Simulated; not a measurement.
**In_Mg (−1) in a 72-atom cell of MgF2 (P4_2/mnm)**

Wanted: the geometry of In_Mg at charge −1 in MgF2 (P4_2/mnm), and the states that it brings. We take a cell of 72 host atoms with 1 Mg taken out and 1 In put in.

Method: plane-wave PAW DFT, PBEsol; relaxation and single points of a defect supercell at fixed charge in a uniform background.

**1. Set-up**

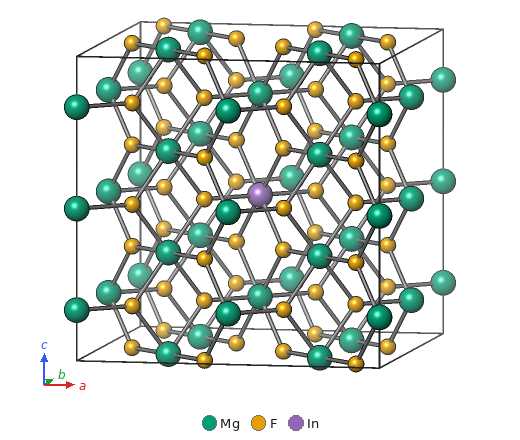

The starting structure, seen slightly off an axis (magnesium teal, fluorine orange, indium purple). Some periodic images of atoms are drawn too.

The cell holds 72 atoms: 23 Mg, 48 F and 1 In. Cell: a = 9.279 Å, b = 9.279 Å, c = 9.191 Å, α = 90.0°, β = 90.0°, γ = 90.0°. It derives from MgF2 (space group P4_2/mnm). Nearest the centre at fractional (0.500, 0.500, 0.667): In68 at 0.00 Å, F15 at 1.99 Å, F71 at 1.99 Å, F28 at 2.00 Å, F54 at 2.00 Å, F34 at 2.00 Å, F48 at 2.00 Å, Mg62 at 3.06 Å. The cell carries charge −1.

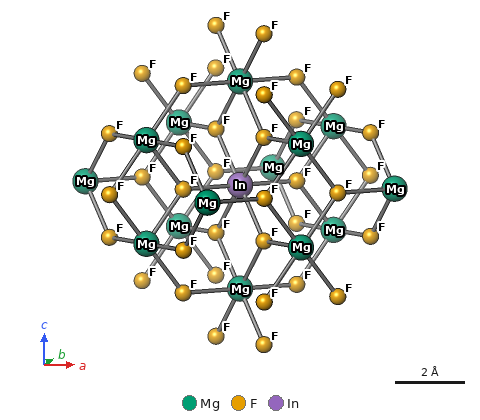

The atoms within 5 Å of the centre.

The host's dielectric constants go in as inputs: (2.03, 2.03, 2.06) for the electrons alone, (5.73, 5.73, 4.84) with the ions, from a response run on this crystal (DFPT, PBEsol) at that run's own cell.

The cell's shortest repeat is 9.2 Å.

**2. Relaxing the atoms, PBEsol**

Each atom starts 0.05 Å or so off its site in a random direction: a symmetric start keeps its symmetry, and would miss off-centre moves and Jahn–Teller distortions. Forces are taken at one point at (¼, ¼, ¼). The cell holds 1 electron more than the neutral one, with a uniform background that keeps it neutral on the whole.

qm1.relax/input.yaml reads:

```yaml
crystal:
  lattice:
    - [9.27873723, 0.0, 0.0]
    - [0.0, 9.27873723, 0.0]
    - [0.0, 0.0, 9.19092355]
  atoms:
    - { symbol: Mg, position: [0.25, 0.25, 0.16666667] }
    - { symbol: Mg, position: [0.0, 0.0, 0.0] }
    - { symbol: F, position: [0.34826869, 0.34826869, 0.0] }
    - { symbol: F, position: [0.40173131, 0.09826869, 0.16666667] }
    - { symbol: F, position: [0.15173131, 0.15173131, 0.0] }
    - { symbol: F, position: [0.09826869, 0.40173131, 0.16666667] }
    - { symbol: Mg, position: [0.25, 0.25, 0.5] }
    - { symbol: Mg, position: [0.0, 0.0, 0.33333333] }
    - { symbol: F, position: [0.34826869, 0.34826869, 0.33333333] }
    - { symbol: F, position: [0.40173131, 0.09826869, 0.5] }
    - { symbol: F, position: [0.15173131, 0.15173131, 0.33333333] }
    - { symbol: F, position: [0.09826869, 0.40173131, 0.5] }
    - { symbol: Mg, position: [0.25, 0.25, 0.83333333] }
    - { symbol: Mg, position: [0.0, 0.0, 0.66666667] }
    - { symbol: F, position: [0.34826869, 0.34826869, 0.66666667] }
    - { symbol: F, position: [0.40173131, 0.09826869, 0.83333333] }
    - { symbol: F, position: [0.15173131, 0.15173131, 0.66666667] }
    - { symbol: F, position: [0.09826869, 0.40173131, 0.83333333] }
    - { symbol: Mg, position: [0.25, 0.75, 0.16666667] }
    - { symbol: Mg, position: [0.0, 0.5, 0.0] }
    - { symbol: F, position: [0.34826869, 0.84826869, 0.0] }
    - { symbol: F, position: [0.40173131, 0.59826869, 0.16666667] }
    - { symbol: F, position: [0.15173131, 0.65173131, 0.0] }
    - { symbol: F, position: [0.09826869, 0.90173131, 0.16666667] }
    - { symbol: Mg, position: [0.25, 0.75, 0.5] }
    - { symbol: Mg, position: [0.0, 0.5, 0.33333333] }
    - { symbol: F, position: [0.34826869, 0.84826869, 0.33333333] }
    - { symbol: F, position: [0.40173131, 0.59826869, 0.5] }
    - { symbol: F, position: [0.15173131, 0.65173131, 0.33333333] }
    - { symbol: F, position: [0.09826869, 0.90173131, 0.5] }
    - { symbol: Mg, position: [0.25, 0.75, 0.83333333] }
    - { symbol: Mg, position: [0.0, 0.5, 0.66666667] }
    - { symbol: F, position: [0.34826869, 0.84826869, 0.66666667] }
    - { symbol: F, position: [0.40173131, 0.59826869, 0.83333333] }
    - { symbol: F, position: [0.15173131, 0.65173131, 0.66666667] }
    - { symbol: F, position: [0.09826869, 0.90173131, 0.83333333] }
    - { symbol: Mg, position: [0.75, 0.25, 0.16666667] }
    - { symbol: Mg, position: [0.5, 0.0, 0.0] }
    - { symbol: F, position: [0.84826869, 0.34826869, 0.0] }
    - { symbol: F, position: [0.90173131, 0.09826869, 0.16666667] }
    - { symbol: F, position: [0.65173131, 0.15173131, 0.0] }
    - { symbol: F, position: [0.59826869, 0.40173131, 0.16666667] }
    - { symbol: Mg, position: [0.75, 0.25, 0.5] }
    - { symbol: Mg, position: [0.5, 0.0, 0.33333333] }
    - { symbol: F, position: [0.84826869, 0.34826869, 0.33333333] }
    - { symbol: F, position: [0.90173131, 0.09826869, 0.5] }
    - { symbol: F, position: [0.65173131, 0.15173131, 0.33333333] }
    - { symbol: F, position: [0.59826869, 0.40173131, 0.5] }
    - { symbol: Mg, position: [0.75, 0.25, 0.83333333] }
    - { symbol: Mg, position: [0.5, 0.0, 0.66666667] }
    - { symbol: F, position: [0.84826869, 0.34826869, 0.66666667] }
    - { symbol: F, position: [0.90173131, 0.09826869, 0.83333333] }
    - { symbol: F, position: [0.65173131, 0.15173131, 0.66666667] }
    - { symbol: F, position: [0.59826869, 0.40173131, 0.83333333] }
    - { symbol: Mg, position: [0.75, 0.75, 0.16666667] }
    - { symbol: Mg, position: [0.5, 0.5, 0.0] }
    - { symbol: F, position: [0.84826869, 0.84826869, 0.0] }
    - { symbol: F, position: [0.90173131, 0.59826869, 0.16666667] }
    - { symbol: F, position: [0.65173131, 0.65173131, 0.0] }
    - { symbol: F, position: [0.59826869, 0.90173131, 0.16666667] }
    - { symbol: Mg, position: [0.75, 0.75, 0.5] }
    - { symbol: Mg, position: [0.5, 0.5, 0.33333333] }
    - { symbol: F, position: [0.84826869, 0.84826869, 0.33333333] }
    - { symbol: F, position: [0.90173131, 0.59826869, 0.5] }
    - { symbol: F, position: [0.65173131, 0.65173131, 0.33333333] }
    - { symbol: F, position: [0.59826869, 0.90173131, 0.5] }
    - { symbol: Mg, position: [0.75, 0.75, 0.83333333] }
    - { symbol: In, position: [0.5, 0.5, 0.66666667] }
    - { symbol: F, position: [0.84826869, 0.84826869, 0.66666667] }
    - { symbol: F, position: [0.90173131, 0.59826869, 0.83333333] }
    - { symbol: F, position: [0.65173131, 0.65173131, 0.66666667] }
    - { symbol: F, position: [0.59826869, 0.90173131, 0.83333333] }
  host:
    repeats: [2, 2, 3]
    atoms:
      - { symbol: Mg, position: [0.5, 0.5, 0.5] }
      - { symbol: Mg, position: [0.0, 0.0, 0.0] }
      - { symbol: F, position: [0.69653738, 0.69653738, 0.0] }
      - { symbol: F, position: [0.80346262, 0.19653738, 0.5] }
      - { symbol: F, position: [0.30346262, 0.30346262, 0.0] }
      - { symbol: F, position: [0.19653738, 0.80346262, 0.5] }
total_charge: -1
basis:
  ecutwfc: 420
  xc_grid: 2
hamiltonian:
  xc: pbesol
  pseudopotentials: { kind: paw, paw: { folder: soft_1 }, xc_functional: pbe }
kpoints:
  mp_grid: { grid: [1, 1, 1], shift: [0.25, 0.25, 0.25] }
scf:
  occupations: { method: fixed }
  max_iter: 60
output:
  forces: true
  charged_corrections:
    epsilon: [2.03, 2.03, 2.06]
    static_epsilon: [5.73, 5.73, 4.84]
    defect_position: [0.5, 0.5, 0.666667]
relax:
  f_tol: 0.02
  max_steps: 80
  random_displacement: { amplitude: 0.05, seed: 4333 }
checkpoint:
  write: "../qm1.relax.run"
  compress: false
  write_wavefunctions: true
  write_every: 100000
```

Run with:

```
$ dft run input.yaml --threads 4 --pin off --max-ram 7536MiB --backend cpu --events-out ev --progress --plain --runs-dir out
```

Numbers of over 12 decimals in the logs are rounded to 6 here.

The program printed:

```text
[... repeated set-up lines and file paths are left out, and long positions are rounded to six places ...]
Engine: dft, aarch64-unknown-linux-gnu
Pseudopotentials: kind: paw
Pseudopotential: Mg, paw, valence charge 10, recommended cutoff 420 eV (normal), soft_1/Mg.paw
Pseudopotential: F, paw, valence charge 7, recommended cutoff 420 eV (normal), soft_1/F.paw
Pseudopotential: In, paw, valence charge 13, recommended cutoff 420 eV (normal), soft_1/In.paw
Functional definition: PBEsol
  exchange = pbesol_x
  correlation = pbesol_c
Crystal: 72 atoms, lattice volume = 791.292 Å³
Basis set: ecut = 420 eV, 15483 PW (Γ), exchange–correlation on 128×128×128 points (8 copies of the dense FFT grid, shifted against one another)
Bands: 362, of which v1, the nominal top of the filled ones, is band 290 counted from 1 (289 counted from 0)
Symmetry: 1 space group operations
k-points: 1
Non-local potential: Mg, projectors of the file, l = 0: 3, l = 1: 2, l = 2: 1
Non-local potential: F, projectors of the file, l = 0: 2, l = 1: 2, l = 2: 1
Non-local potential: In, projectors of the file, l = 0: 2, l = 1: 2, l = 2: 2, l = 3: 1
PAW form: soft (Blöchl's): semilocal exchange-correlation on the pseudo side does not see the compensation charge
PAW frozen core: Mg, regenerated for the run's functional, and the local potential with it (the file was generated under x = pbe(κ = 0.804, μ = 0.219515), c = pbe(β = 0.066725))
PAW frozen core: F, regenerated for the run's functional, and the local potential with it (the file was generated under x = pbe(κ = 0.804, μ = 0.219515), c = pbe(β = 0.066725))
PAW frozen core: In, regenerated for the run's functional, and the local potential with it (the file was generated under x = pbe(κ = 0.804, μ = 0.219515), c = pbe(β = 0.066725))
PAW one-centre angular grid: Mg, 110 points (default); XC on 64 Gauss nodes
PAW one-centre angular grid: F, 110 points (default); XC on 64 Gauss nodes
PAW one-centre angular grid: In, 590 points (default); XC on 64 Gauss nodes
Initial density: superposition of atomic densities (chi_scale 0.1, normalization cell, long waves kept (reshape's long-wave potential 0.21 eV rms))
Initial wavefunctions: pseudopotential atomic-orbital guess
Functional: x = pbesol(κ = 0.804, μ = 0.123457), c = pbesol(β = 0.046)
SCF iter   1: F=—  HF=-88052.736813 eV  |F-HF|=—  |Δ(HF+E_count)|=         —  Δρ=1.17e-1  dr2=7.52e1  ethr=3.10e-3  ⟨swp⟩=5.0  Hψ=1074  notcnv=0  defer=69
preconditioner: auto → Resta (q_TF=auto, 2.591 Å⁻¹)  ε∞=3.6  [insulator: Δε(μ)=1.233 eV  Ē_g=14.223 eV  n_scr=250 (ndim 8)  ℏωp=22.9 eV  f_vac=0.004  ε∞_Penn≈3.6]
SCF iter   2: F=—  HF=-88030.001403 eV  |F-HF|=—  |Δ(HF+E_count)|=    2.27e1  Δρ=4.65e-2  dr2=1.50e1  ethr=3.10e-3  ⟨swp⟩=3.0  Hψ=661  notcnv=0  defer=69
SCF iter   3: F=—  HF=-88026.971847 eV  |F-HF|=—  |Δ(HF+E_count)|=    3.03e0  Δρ=1.85e-2  dr2=3.13e0  ethr=2.58e-3  ⟨swp⟩=2.0  Hψ=539  notcnv=0  defer=68
SCF iter   4: F=—  HF=-88026.152331 eV  |F-HF|=—  |Δ(HF+E_count)|=   8.20e-1  Δρ=4.26e-3  dr2=1.73e-1  ethr=5.40e-4  ⟨swp⟩=2.0  Hψ=564  notcnv=0  defer=70
SCF iter   5: F=—  HF=-88026.147320 eV  |F-HF|=—  |Δ(HF+E_count)|=   5.01e-3  Δρ=1.64e-3  dr2=1.61e-2  ethr=2.98e-5  ⟨swp⟩=2.0  Hψ=537  notcnv=0  defer=70
SCF iter   6: F=—  HF=-88026.155320 eV  |F-HF|=—  |Δ(HF+E_count)|=   8.00e-3  Δρ=1.04e-3  dr2=5.07e-3  ethr=2.78e-6  ⟨swp⟩=2.0  Hψ=494  notcnv=0  defer=70
SCF iter   7: F=—  HF=-88026.157146 eV  |F-HF|=—  |Δ(HF+E_count)|=   1.83e-3  Δρ=2.39e-4  dr2=4.67e-4  ethr=8.74e-7  ⟨swp⟩=2.0  Hψ=494  notcnv=0  defer=70
SCF iter   8: F=—  HF=-88026.157306 eV  |F-HF|=—  |Δ(HF+E_count)|=   1.60e-4  Δρ=7.87e-5  dr2=3.91e-5  ethr=8.06e-8  ⟨swp⟩=2.0  Hψ=492  notcnv=0  defer=70
SCF iter   9: F=-88026.157360 eV  HF=-88026.157363 eV  |F-HF|=2.63e-6  |Δ(HF+E_count)|=   5.69e-5  Δρ=3.73e-5  dr2=6.73e-6  ethr=1.72e-9  ⟨swp⟩=4.0  Hψ=1143  notcnv=0
SCF 1 converged in 9 iterations: F = -88026.157360 eV  dr2 = 6.73e-6
  greatest PAW one-centre occupation: 1.000 electrons in one spin orbital (limit 2), on the Mg atom at site 66 (counted from 0), in its partial waves of l = 0
relax step   1: F+E_penalty+E_count = -88026.15736023 eV  Δ(F+E_penalty+E_count) = +0.000e0 eV  max|allowed force component| = 3.289e0 eV/Å  Δτ_max = 0.0000 Å  (9 SCF iters, dr2 threshold 1.00e-5 eV, accepted)
[... the SCF cycles and remarks between the steps are left out from here to the last step ...]
relax step   2: F+E_penalty+E_count = -88028.60203015 eV  Δ(F+E_penalty+E_count) = -2.445e0 eV  max|allowed force component| = 1.959e0 eV/Å  Δτ_max = 0.1336 Å  (6 SCF iters, dr2 threshold 1.00e-4 eV, accepted)
relax step   3: F+E_penalty+E_count = -88030.61913650 eV  Δ(F+E_penalty+E_count) = -2.017e0 eV  max|allowed force component| = 8.899e-1 eV/Å  Δτ_max = 0.1949 Å  (6 SCF iters, dr2 threshold 1.00e-4 eV, accepted)
relax step   4: F+E_penalty+E_count = -88031.02667645 eV  Δ(F+E_penalty+E_count) = -4.075e-1 eV  max|allowed force component| = 7.895e-1 eV/Å  Δτ_max = 0.2000 Å  (6 SCF iters, dr2 threshold 1.00e-4 eV, accepted)
relax step   5: F+E_penalty+E_count = -88031.14962444 eV  Δ(F+E_penalty+E_count) = -1.229e-1 eV  max|allowed force component| = 1.274e-1 eV/Å  Δτ_max = 0.2000 Å  (5 SCF iters, dr2 threshold 1.00e-4 eV, accepted)
relax step   6: F+E_penalty+E_count = -88031.18568247 eV  Δ(F+E_penalty+E_count) = -3.606e-2 eV  max|allowed force component| = 8.103e-2 eV/Å  Δτ_max = 0.2000 Å  (8 SCF iters, dr2 threshold 1.01e-6 eV, accepted)
relax step   7: F+E_penalty+E_count = -88031.18946794 eV  Δ(F+E_penalty+E_count) = -3.785e-3 eV  max|allowed force component| = 1.196e-2 eV/Å  Δτ_max = 0.0364 Å  (6 SCF iters, dr2 threshold 4.10e-7 eV, accepted)
iter 1 solved again at ethr=3.97e-11 eV; its pass at ethr=3.10e-3 eV (dr2=2.30e-7 eV) is discarded
SCF iter   1: F=—  HF=-88031.189483 eV  |F-HF|=—  |Δ(HF+E_count)|=         —  Δρ=6.98e-6  dr2=2.33e-7  ethr=3.97e-11  ⟨swp⟩=1.0  Hψ=883  notcnv=0  defer=65
SCF iter   2: F=-88031.189468 eV  HF=-88031.189468 eV  |F-HF|=1.03e-8  |Δ(HF+E_count)|=   1.54e-5  Δρ=2.06e-6  dr2=2.90e-8  ethr=1.72e-11  ⟨swp⟩=3.0  Hψ=1245  notcnv=0
SCF 8 converged in 2 iterations: F = -88031.189468 eV  dr2 = 2.90e-8
relax step   8: F+E_penalty+E_count = -88031.18946805 eV  Δ(F+E_penalty+E_count) = -1.036e-7 eV  max|allowed force component| = 1.197e-2 eV/Å  Δτ_max = 0.0000 Å  (2 SCF iters, accepted)
NSCF: frozen V_eff on 1 k-points
the band table was solved once a step of the walk had ended and its energy, with any forces and stress, was formed, with the checks that follow a solve (1490 applications of the Hamiltonian). They found nothing against the state; [...]
SCF converged after 2 iterations
Free energy (F): -88031.189468 eV
Harris-Foulkes:  -88031.189468 eV  (|F-HF|=1.03e-8)
Internal energy: -88031.189468 eV  (E = F + TS)
E sigma→0 (E₀):  -88031.189468 eV
Fermi energy:    6.880740 eV
--- Per-component energies (eV) ---
  E_band       = -9484.208383
  E_kinetic    = 11417.185507
  E_local      = -65745.658589  (includes V_loc(G=0)·N_el)
  E_nonlocal   = 9025.928786
  E_hartree    = 23094.362986
  E_xc         = -4437.431495
  E_vxc        = -5637.987074  (∫ρ·V_xc dr)
  E_paw        = -20315.818306  (= ΣΔE_a)
  E_vpaw       = -4732.430351  (= ΣTr[D̂ρ^β])
  E_aug_tail   = 0.029245  (compensation charges beyond the density's cutoff)
  E_ewald      = -41073.414586
  E_core_change = 3.626985  (= ΣΔE_core)
  E_smearing   = -0.000000  (= −TS)
  E_closure    = 0.000000  (closes the sum)
  E_deformation_potential = -13.051045  (in the stress; not in F)
  Σ components = -88031.189468   (vs F -88031.189468, Δ=0.00e0)
--- Forces (eV/Å), atoms counted from 1 ---
  atom   1  Mg    -0.00395409    -0.00439237     0.00052532
  atom   2  Mg    -0.00133186     0.00181248    -0.00658053
  [... 12 atoms left out ...]
  atom  15  F     -0.00314524     0.00064508     0.00032046
  [... 12 atoms left out ...]
  atom  28  F      0.00398230    -0.00427057     0.00010194
  [... 5 atoms left out ...]
  atom  34  F      0.00529131    -0.00578172    -0.00044382
  atom  35  F      0.00517936    -0.00101044     0.00030357
  [... 12 atoms left out ...]
  atom  48  F     -0.00271336     0.00441411     0.00080717
  [... 5 atoms left out ...]
  atom  54  F     -0.00261568     0.00330094    -0.00106278
  [... 1 atom left out ...]
  atom  56  Mg    -0.00118790     0.00101006     0.00867118
  [... 5 atoms left out ...]
  atom  62  Mg    -0.00160853     0.00084588    -0.00972368
  [... 5 atoms left out ...]
  atom  68  In    -0.00714562     0.00274037     0.00012108
  [... 2 atoms left out ...]
  atom  71  F     -0.00023682     0.00481194     0.00037310
  [... 1 atom left out ...]
  max |Σ_I F_I| component: 2.13e-5 eV/Å
--- Charged-cell corrections in eV (Makov–Payne, q = -1.000 e, ε = [5.730, 5.730, 4.840]) ---
  F (periodic)     = -88031.189468  (uncorrected; the corrections below are reported, never added to it)
  E_corr1          = +0.406973  (monopole, q²α_M/2ε̄L, of the cell on which ε is isotropic)
  F Makov-Payne    = -88030.782495  (F + E_corr1; no measured alignment; for a localised charge, not one spread in a band: unchecked)
  no potential alignment in this run, which stands beside a crystal: run the host's input off dft write-host-input, and read the two finished runs by dft place-levels (neither reads a slab, a wire or a sheet, whose cell leaves a vacuum)
--- Band table (eV) ---
  k-point 0: bands = ["-68.2238", "-68.2231", "-68.1422", "-68.1409", [... 354 left out ...] "18.0443", "18.0787", "18.0997", "18.1472"]
--- Relaxed structure (8 steps of the walk, 8 accepted, 0 SCFs on fresh bases) ---
  F+E_penalty+E_count = -88031.18946805 eV   max|allowed force component| = 1.197e-2 eV/Å
  atoms:
    - { symbol: Mg, position: [0.248939, 0.253731, 0.166795] }
    - { symbol: Mg, position: [0.001077, -0.000389, 0.001905] }
    [... 12 atoms left out ...]
    - { symbol: F, position: [0.309720, 0.349289, 0.666772] }
    [... 12 atoms left out ...]
    - { symbol: F, position: [0.393475, 0.607544, 0.475763] }
    [... 5 atoms left out ...]
    - { symbol: F, position: [0.393392, 0.607512, 0.857886] }
    - { symbol: F, position: [0.148838, 0.654529, 0.666773] }
    [... 12 atoms left out ...]
    - { symbol: F, position: [0.619768, 0.382272, 0.441251] }
    [... 5 atoms left out ...]
    - { symbol: F, position: [0.619717, 0.382230, 0.892399] }
    [... 1 atom left out ...]
    - { symbol: Mg, position: [0.497566, 0.503240, 0.005008] }
    [... 5 atoms left out ...]
    - { symbol: Mg, position: [0.497583, 0.503244, 0.328633] }
    [... 5 atoms left out ...]
    - { symbol: In, position: [0.528986, 0.471049, 0.666819] }
    [... 2 atoms left out ...]
    - { symbol: F, position: [0.651645, 0.689906, 0.666795] }
    [... 1 atom left out ...]
```

It took 1.7 min on 4 threads of Arm Neoverse V1, shared host; peak memory 1.8 GiB.

Step by step:

```
step  energy less that of the first step (eV)  largest force component (eV/Å)
   1                                   0.0000                          3.2886
   2                                  -2.4447                          1.9594
   3                                  -4.4618                          0.8899
   4                                  -4.8693                          0.7895
   5                                  -4.9923                          0.1274
   6                                  -5.0283                          0.0810
   7                                  -5.0321                          0.0120
   8                                  -5.0321                          0.0120
```

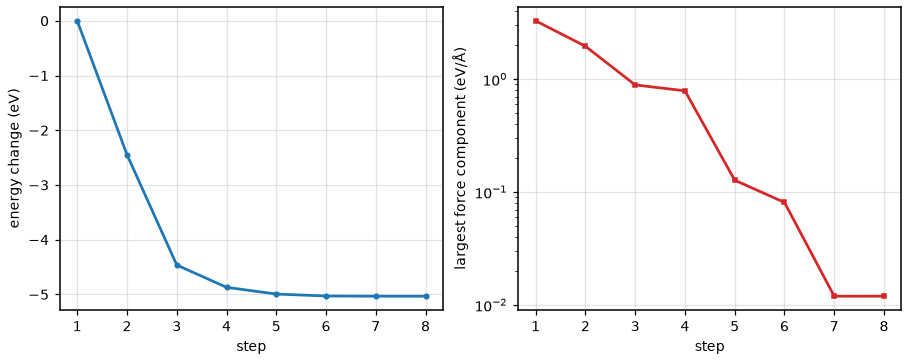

Energy and largest force along the relaxation.

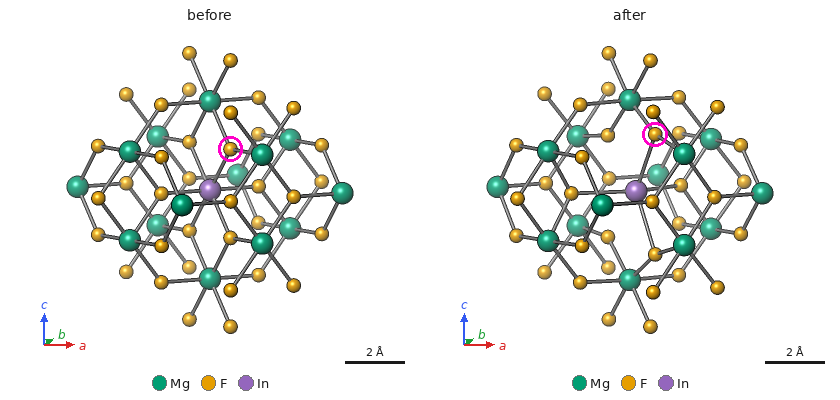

Before and after: the atoms that start within 5 Å of the centre. F54, which moves most, is ringed if it is among them.

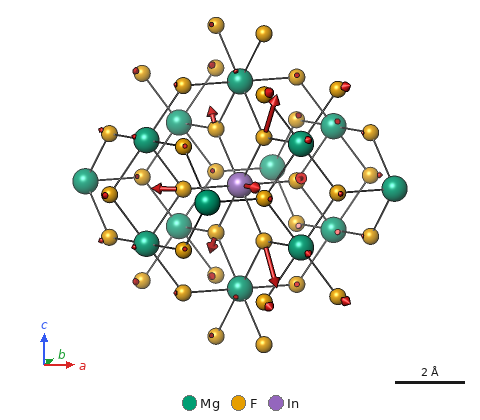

Displacements in the relaxation from the typed sites near the centre, exaggerated, the mean shift taken out; the longest in the cell stands for 0.61 Å.

The atoms that moved most (Å, from the sites as typed, ahead of the random displacement, the mean shift of all atoms taken out):

```csv
atom,dx,dy,dz,length
F54,0.196,-0.185,0.542,0.605
F48,0.197,-0.184,-0.541,0.605
In68,0.266,-0.272,0.000,0.381
F15,-0.361,0.006,0.000,0.361
F71,-0.004,0.350,0.000,0.350
F34,-0.080,0.082,0.225,0.252
F28,-0.079,0.082,-0.224,0.251
F45,0.147,-0.110,-0.054,0.192
```

The largest force component ends at 0.0120 eV/Å, within the tolerance of 0.02 eV/Å. The energy fell by 5.03 eV, counted from the randomly displaced start.

Neighbours of In68 at the end:

```csv
atom,distance (Å)
F15,2.327
F71,2.328
F48,2.385
F54,2.385
F28,2.504
F34,2.504
Mg62,3.136
Mg56,3.136
```

[end of part 1 of 2]

[Logs are printed without paths, hosts, clocks, repeated set-up lines and the standing remarks that a program may print on its own settings, such as how far it seeks lower states.]

[Hosts, paths, dates, database ids (printed as entryN), source tags and the programs' standing remarks are cut or masked in the printed files.]

[A defect's name tells the site on which it was built; relaxed atoms can leave that site.]

[For some hosts the program warned that the k-mesh of the response run may be too coarse for force constants and the static dielectric constant; such warnings are not shown here.]
